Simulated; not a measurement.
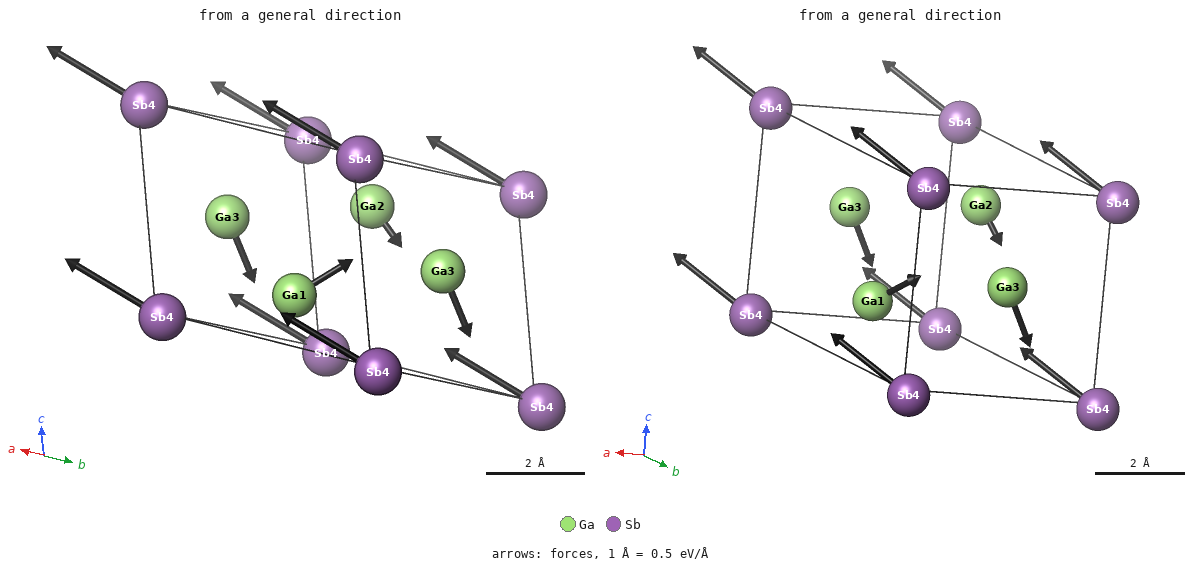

Crystal structure, spheres-only style, seen from two general directions. The lines enclose the cell (the run's own, in a reduced setting); boundary atoms appear with their images. The arrows are the computed forces on the atoms.

System: Ga$_{3}$Sb. All computed values are from DFT PBE, scalar-relativistic, plane waves, PAW. Settings: a basis cut at 420 eV, k-points about 0.18 Å⁻¹ apart, Gaussian smearing of 0.15 eV, no spin polarisation.

Q: Would an optimiser stop at this geometry?

A: No. The atoms still feel forces of up to about 0.94 eV/Å, far above a usual threshold of 0.01 to 0.03 eV/Å.

Q: On which atom is the force largest?

A: Sb4, about 0.94 eV/Å.

Q: List the mean force on each species.

A: Mean magnitudes: about Ga 0.45 eV/Å, Sb 0.94 eV/Å.

It goes back to a structure listed in the Materials Project. The cell was then strained or its atoms displaced on purpose. The program was used for an electronic-structure calculation on it.

Cost: the PBE single point behind this (4 atoms in its input) took 27 s (wall time) on 2 threads of Intel Xeon 6975P-C (Granite Rapids), with a peak memory of 1.2 GiB. The host was shared, so the time is rough. The program was a development build.
